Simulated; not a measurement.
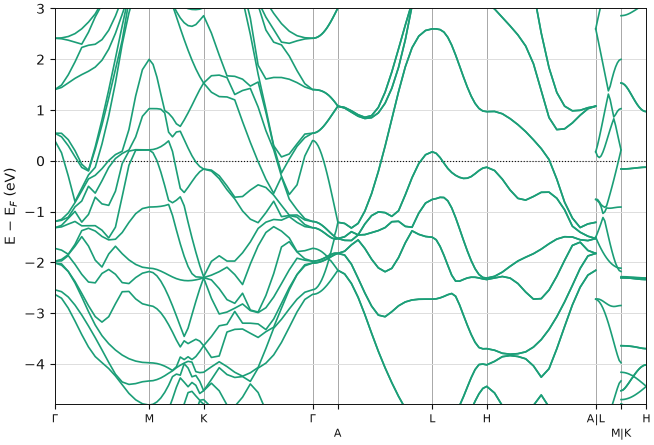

Band structure. Energies are counted from the Fermi level.

System: Re, space group P6_3/mmc, 4 atoms in the cell.

Space group P6_3/mmc (No. 194). a = 2.766 Å, b = 2.766 Å, c = 8.939 Å, α = 90.00°, β = 90.00°, γ = 120.00°
| atom | site | symmetry | x | y | z |
| --- | --- | --- | --- | --- | --- |
| Re | 2c | -6m2 | 0.6667 | 0.3333 | 0.7500 |
| Re | 2a | -3m. | 0.0000 | 0.0000 | 0.5000 |

Level of theory: PBEsol, built-in PAW, no spin polarisation, no spin-orbit coupling, 9×9×3 k mesh, 420 eV cutoff, Fermi-Dirac smearing of 0.05 eV.

Metal, semiconductor or insulator?

Answer. A metal: bands cross the Fermi level along this path.

Which levels at H lie nearest to the Fermi level?

Answer. At H the nearest levels lie 0.13 eV below and 0.97 eV above the Fermi level.

Spin-orbit coupling is left out, which matters for Re. The PAW data sets were made with another functional. The k mesh is thin for a metal, so its Fermi level is uncertain. The cell is at −7 GPa in this functional. Bands are joined in order of energy, so crossings between the computed points show as kinks or gaps.

Run time: the PBEsol band structure behind this (4 atoms in its input) needed 6.1 s on 2 threads of Arm Neoverse V1, with a peak memory of 0.4 GiB. Command: `dft run input.yaml --threads 2 --pin off --max-ram 5632MiB --backend cpu --events-out ev --progress --plain --runs-dir out`. The host was shared, so the time is rough. The program was a development build.
